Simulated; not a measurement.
## CH₃B₂Cl: single-point calculation

CH₃B₂Cl, computed with RKS B3LYP-D4/def2-TZVPP.

The geometry comes from this level: PBE0-D4/def2-TZVP.

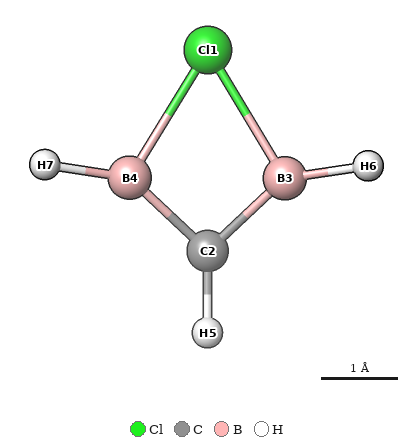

**Figure 1.** The input geometry (ball-and-stick view, seen at a tilt; atoms are numbered from 1 in the order of the input). Bond lengths as drawn: B–C 1.44 Å, B–Cl 1.97 Å, B–H 1.19 Å and C–H 1.08 Å.

Input file
```yaml
crystal:
  periodic: [false, false, false]
  atoms:
    - {symbol: Cl, position_ang: [0.007276, 1.085111, 1.491301]}
    - {symbol: C, position_ang: [-0.206615, -0.709742, -0.460462]}
    - {symbol: B, position_ang: [-0.877734, 0.539609, -0.185649]}
    - {symbol: B, position_ang: [0.872568, -0.328473, 0.420923]}
    - {symbol: H, position_ang: [-0.253347, -1.388591, -1.297112]}
    - {symbol: H, position_ang: [-1.621915, 1.370237, -0.588077]}
    - {symbol: H, position_ang: [2.025227, -0.438706, 0.675734]}
basis:
  gaussian: {orbitals: def2-TZVPP}
hamiltonian: {xc: {name: B3LYP}, dispersion: d4}
```

Machine: 2 threads of Arm Neoverse V2, 23 GiB of memory available, shared host.

Launched with:
```bash
dft run in.yaml --threads 2 --pin off --events-out ev --progress --plain --max-ram 4352MiB
```

The program's output
```
Functional definition: B3LYP
  name "B3LYP"
  cite "Stephens, Devlin, Chabalowski & Frisch, J. Phys. Chem. 98, 11623 (1994) doi:10.1021/j100096a001"
  cite "Becke, Phys. Rev. A 38, 3098 (1988) doi:10.1103/PhysRevA.38.3098"
  cite "Lee, Yang & Parr, Phys. Rev. B 37, 785 (1988) doi:10.1103/PhysRevB.37.785"
  cite "Vosko, Wilk & Nusair, Can. J. Phys. 58, 1200 (1980) doi:10.1139/p80-159"
  parameter a0 = 0.2
  parameter ax = 0.72
  parameter ac = 0.81
  exchange = (1 - a0 - ax)*slater_x + ax*b88_x + a0*exact_x
  correlation = (1 - ac)*vwn_rpa_c + ac*lyp_c
1008 factors; their error is unknown
mean field evaluation 1: about -14951.8248 eV, gradient 6.6e1 eV
mean field evaluation 2: about -14933.4494 eV, gradient 9.7e1 eV
mean field evaluation 4: about -14962.4293 eV, gradient 4.4e0 eV
mean field evaluation 8: about -14962.4700 eV, gradient 7.1e-2 eV
mean field evaluation 16: about -14962.4900 eV, gradient 3.1e-5 eV
mean field -14962.48997314 eV, -549.8613645728 hartree, gradient 3.1e-5 eV, S^2 0.000000; 0 other end points of the search recorded, 0 dependent functions left out
reference -14962.49022586 eV, -549.8613738604 hartree; 18, 18 occupied and 159, 159 virtual orbitals, 1008 factors
Total energy: -14962.72241404 eV, -549.8699066184 hartree
```

Summary

- outcome: converged
- total energy: −14962.7224 eV
- mean-field energy: −14962.4902 eV
- dispersion energy: −0.2322 eV
- SCF solution under orbital rotations: stable
- wall time: 2 s (CPU time 3.9 s)
- peak memory: 0.35 GiB
